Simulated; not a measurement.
# Single-point calculation, with input and output: CBrCl2 (charge +1)

System: CBrCl2, charge +1.
Method: RKS B3LYP-D4/def2-TZVPP.

The geometry comes from this level: PBE0-D4/def2-TZVP.

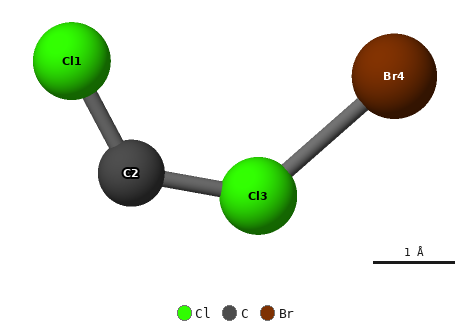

*The structure as given in the input (ball-and-stick view, seen on its broad side; atoms are numbered from 1 in the order of the input).*

Bond lengths as drawn: Br–Cl 2.26 Å and C–Cl 1.59 to 1.62 Å.

Summary

```json
{"quantity": "outcome", "value": "converged"}
{"quantity": "total energy", "value": "−96118.5740 eV"}
{"quantity": "mean-field energy", "value": "−96118.3679 eV"}
{"quantity": "dispersion energy", "value": "−0.2060 eV"}
{"quantity": "SCF solution under orbital rotations", "value": "stable"}
{"quantity": "hardware", "value": "2 threads of Arm Neoverse V2, 23 GiB of memory available, shared host"}
{"quantity": "wall time", "value": "2.7 s (CPU time 5.2 s)"}
{"quantity": "peak memory", "value": "0.38 GiB"}
```

Input
```yaml
crystal:
  periodic: [false, false, false]
  atoms:
    - {symbol: Cl, position_ang: [1.079221, -0.779909, 0.962603]}
    - {symbol: C, position_ang: [-0.083738, -0.032716, 0.168462]}
    - {symbol: Cl, position_ang: [-1.435516, -0.656897, -0.458893]}
    - {symbol: Br, position_ang: [-2.133466, -2.804072, -0.421380]}
basis:
  gaussian: {orbitals: def2-TZVPP}
total_charge: 1
hamiltonian: {xc: {name: B3LYP}, dispersion: d4}
```

Launched with:
```bash
dft run in.yaml --threads 2 --pin off --events-out ev --progress --plain --max-ram 4352MiB
```

The program's output
```
Functional definition: B3LYP
  name "B3LYP"
  cite "Stephens, Devlin, Chabalowski & Frisch, J. Phys. Chem. 98, 11623 (1994) doi:10.1021/j100096a001"
  cite "Becke, Phys. Rev. A 38, 3098 (1988) doi:10.1103/PhysRevA.38.3098"
  cite "Lee, Yang & Parr, Phys. Rev. B 37, 785 (1988) doi:10.1103/PhysRevB.37.785"
  cite "Vosko, Wilk & Nusair, Can. J. Phys. 58, 1200 (1980) doi:10.1139/p80-159"
  parameter a0 = 0.2
  parameter ax = 0.72
  parameter ac = 0.81
  exchange = (1 - a0 - ax)*slater_x + ax*b88_x + a0*exact_x
  correlation = (1 - ac)*vwn_rpa_c + ac*lyp_c
1219 factors; their error is unknown
mean field evaluation 1: about -96114.4123 eV, gradient 4.0e1 eV
mean field evaluation 2: about -96091.1397 eV, gradient 9.1e1 eV
mean field evaluation 4: about -96117.8368 eV, gradient 7.4e0 eV
mean field evaluation 8: about -96117.9688 eV, gradient 1.4e-1 eV
mean field evaluation 16: about -96118.3677 eV, gradient 3.3e-4 eV
mean field -96118.36769541 eV, -3532.2848614365 hartree, gradient 2.2e-5 eV, S^2 0.000000; 0 other end points of the search recorded, 0 dependent functions left out
reference -96118.36792868 eV, -3532.2848700091 hartree; 37, 37 occupied and 126, 126 virtual orbitals, 1219 factors
Total energy: -96118.57397298 eV, -3532.2924419976 hartree
```
